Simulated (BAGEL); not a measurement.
# C2H6S (SMILES CSC): HF/3-21G (density fitting with qzvpp-jkfit)

What is the vertical ionisation energy of C2H6S at HF/3-21G (density fitting with qzvpp-jkfit)? 

Program for the calculation: BAGEL 1.2.2.

**The experiment to reproduce.**

NIST CCCBDB quotes, for the gas: dipole moment 1.5 D.

The results are compared with them further down.

## (1) Starting point

The species is C2H6S (9 atoms), meant as a singlet with charge 0. As SMILES, `CSC`. Geometry: relaxed at PBE0-D4/def2-TZVP.

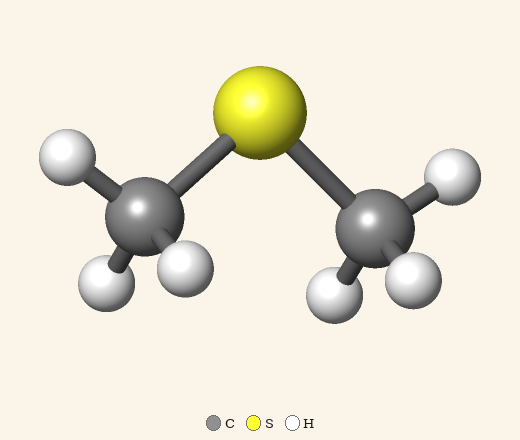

The structure, seen from a chosen angle (carbon grey, sulfur yellow, hydrogen white).

## (2) The energy at HF/3-21G (density fitting with qzvpp-jkfit)

The input, hf.json:

```json
{ "bagel": [

{
  "title": "molecule",
  "basis": "3-21g",
  "df_basis": "qzvpp-jkfit",
  "angstrom": true,
  "geometry": [
    { "atom": "C", "xyz": [      -0.474900,       1.046900,      -0.732500 ] },
    { "atom": "S", "xyz": [       0.826500,      -0.185400,      -0.836000 ] },
    { "atom": "C", "xyz": [       0.522600,      -1.063400,       0.700100 ] },
    { "atom": "H", "xyz": [      -1.461300,       0.579200,      -0.706700 ] },
    { "atom": "H", "xyz": [      -0.404700,       1.666000,      -1.627400 ] },
    { "atom": "H", "xyz": [      -0.347400,       1.684100,       0.145100 ] },
    { "atom": "H", "xyz": [      -0.474300,      -1.508800,       0.710500 ] },
    { "atom": "H", "xyz": [       1.262800,      -1.861300,       0.767400 ] },
    { "atom": "H", "xyz": [       0.639300,      -0.403800,       1.562500 ] }
  ]
},

{
  "title": "hf"
},

{
  "title": "print",
  "file": "orbitals.molden",
  "orbitals": true
}

]}
```

Launch:

```sh
$ BAGEL_NUM_THREADS=1 BAGEL hf.json > hf.out
```

Standard output:

```text
* using 1 threads per process

  ===============================================================
  ===============================================================

  *** Geometry ***

  { "atom" : "C", "xyz" : [     -0.897431,      1.978354,     -1.384224 ] },
  { "atom" : "S", "xyz" : [      1.561859,     -0.350355,     -1.579811 ] },
  { "atom" : "C", "xyz" : [      0.987571,     -2.009535,      1.322997 ] },
  { "atom" : "H", "xyz" : [     -2.761457,      1.094529,     -1.335469 ] },
  { "atom" : "H", "xyz" : [     -0.764772,      3.148284,     -3.075340 ] },
  { "atom" : "H", "xyz" : [     -0.656491,      3.182488,      0.274199 ] },
  { "atom" : "H", "xyz" : [     -0.896297,     -2.851219,      1.342650 ] },
  { "atom" : "H", "xyz" : [      2.386346,     -3.517347,      1.450176 ] },
  { "atom" : "H", "xyz" : [      1.208102,     -0.763071,      2.952697 ] },

  Number of auxiliary basis functions:      386

  Since a DF basis is specified, we compute 2- and 3-index integrals:
    o Being stored without compression. Storage requirement is 0.006 GB

  Number of basis functions:       43
  Number of electrons      :       34

    * METHOD: MOLECULE                             0.11

  *** RHF ***

  === Nuclear Repulsion ===
   111.3970658976

      * DIIS with orbital gradients will be used.

  === RHF iteration (3-21g) ===
      0       -474.30656473          0.01430933           0.02
      1       -474.34027661          0.00291822           0.02
      2       -474.34222250          0.00118158           0.02
      3       -474.34243750          0.00010875           0.02
      4       -474.34244247          0.00003015           0.02
      5       -474.34244295          0.00000471           0.02
      6       -474.34244296          0.00000122           0.02
      7       -474.34244296          0.00000010           0.02
      8       -474.34244296          0.00000003           0.02
      9       -474.34244296          0.00000001           0.02
    * SCF iteration converged.

    * Permanent dipole moment:
           (    0.518707,    -0.114447,    -0.529772) a.u.

    * METHOD: HF                                   0.28

    * METHOD: PRINT                                0.01

  ===============================================================
```

Wall time 0.52 s (1 thread of Arm Neoverse V1, shared host).

## (3) The doublet cation, same level

The input, hf.json:

```json
{ "bagel": [

{
  "title": "molecule",
  "basis": "3-21g",
  "df_basis": "qzvpp-jkfit",
  "angstrom": "true",
  "geometry": [
    { "atom": "C", "xyz": [   -0.474900,    1.046900,   -0.732500 ] },
    { "atom": "S", "xyz": [    0.826500,   -0.185400,   -0.836000 ] },
    { "atom": "C", "xyz": [    0.522600,   -1.063400,    0.700100 ] },
    { "atom": "H", "xyz": [   -1.461300,    0.579200,   -0.706700 ] },
    { "atom": "H", "xyz": [   -0.404700,    1.666000,   -1.627400 ] },
    { "atom": "H", "xyz": [   -0.347400,    1.684100,    0.145100 ] },
    { "atom": "H", "xyz": [   -0.474300,   -1.508800,    0.710500 ] },
    { "atom": "H", "xyz": [    1.262800,   -1.861300,    0.767400 ] },
    { "atom": "H", "xyz": [    0.639300,   -0.403800,    1.562500 ] }
  ]
},
{ "title": "uhf", "charge": 1, "nopen": 1 },
{ "title": "print", "file": "orbitals.molden", "orbitals": "true" }

]}
```

Launch:

```sh
$ BAGEL_NUM_THREADS=1 BAGEL hf.json > hf.out
```

Standard output:

```text
* using 1 threads per process

  ===============================================================
  ===============================================================

  *** Geometry ***

  { "atom" : "C", "xyz" : [     -0.897431,      1.978354,     -1.384224 ] },
  { "atom" : "S", "xyz" : [      1.561859,     -0.350355,     -1.579811 ] },
  { "atom" : "C", "xyz" : [      0.987571,     -2.009535,      1.322997 ] },
  { "atom" : "H", "xyz" : [     -2.761457,      1.094529,     -1.335469 ] },
  { "atom" : "H", "xyz" : [     -0.764772,      3.148284,     -3.075340 ] },
  { "atom" : "H", "xyz" : [     -0.656491,      3.182488,      0.274199 ] },
  { "atom" : "H", "xyz" : [     -0.896297,     -2.851219,      1.342650 ] },
  { "atom" : "H", "xyz" : [      2.386346,     -3.517347,      1.450176 ] },
  { "atom" : "H", "xyz" : [      1.208102,     -0.763071,      2.952697 ] },

  Number of auxiliary basis functions:      386

  Since a DF basis is specified, we compute 2- and 3-index integrals:
    o Being stored without compression. Storage requirement is 0.006 GB

  Number of basis functions:       43
  Number of electrons      :       34

    * METHOD: MOLECULE                             0.11

  *** Open-shell HF ***

  === Nuclear Repulsion ===
   111.3970658976

      * DIIS with orbital gradients will be used.

  === UHF iteration (3-21g) ===
      0       -473.98477275          0.02877021           0.04
      1       -474.04272292          0.00806500           0.04
      2       -474.04888145          0.00344742           0.04
      3       -474.05008644          0.00145651           0.04
      4       -474.05048710          0.00035798           0.04
      5       -474.05054963          0.00008645           0.04
      6       -474.05056236          0.00001120           0.04
      7       -474.05056670          0.00000448           0.04
      8       -474.05056931          0.00000217           0.04
      9       -474.05057044          0.00000107           0.04
     10       -474.05057071          0.00000043           0.04
     11       -474.05057072          0.00000024           0.04
     12       -474.05057073          0.00000010           0.04
     13       -474.05057073          0.00000001           0.04
     14       -474.05057073          0.00000000           0.04
    * SCF iteration converged.

    * S^2 (UHF) is 0.7588

    * Permanent dipole moment:
           (    0.321525,    -0.070954,    -0.328395) a.u.

    * METHOD: UHF                                  0.68

    * METHOD: PRINT                                0.01

  ===============================================================
```

It took 0.93 s on 1 thread of Arm Neoverse V1, shared host.

## (4) Summary of results

At HF/3-21G (density fitting with qzvpp-jkfit):

```
                                          quantity          value
                       singlet C2H6S: total energy  -474.34244 Eh
                      singlet C2H6S: dipole moment         1.91 D
                        singlet C2H6S: HOMO energy       -9.21 eV
                        singlet C2H6S: LUMO energy        5.92 eV
                      singlet C2H6S: HOMO–LUMO gap       15.13 eV
                      doublet cation: total energy  -474.05057 Eh
                              doublet cation: ⟨S²⟩          0.759
vertical ionisation energy (to the doublet cation)       7.942 eV
```

In words: The vertical ionisation energy comes to 7.94 eV (766 kJ/mol). −ε(HOMO) before ionisation, 9.21 eV, is 1.27 eV above this ionisation energy. At HF/3-21G: The measured dipole moment is 1.50 D (NIST CCCBDB); the computed value is 0.41 D (27 %) too high.
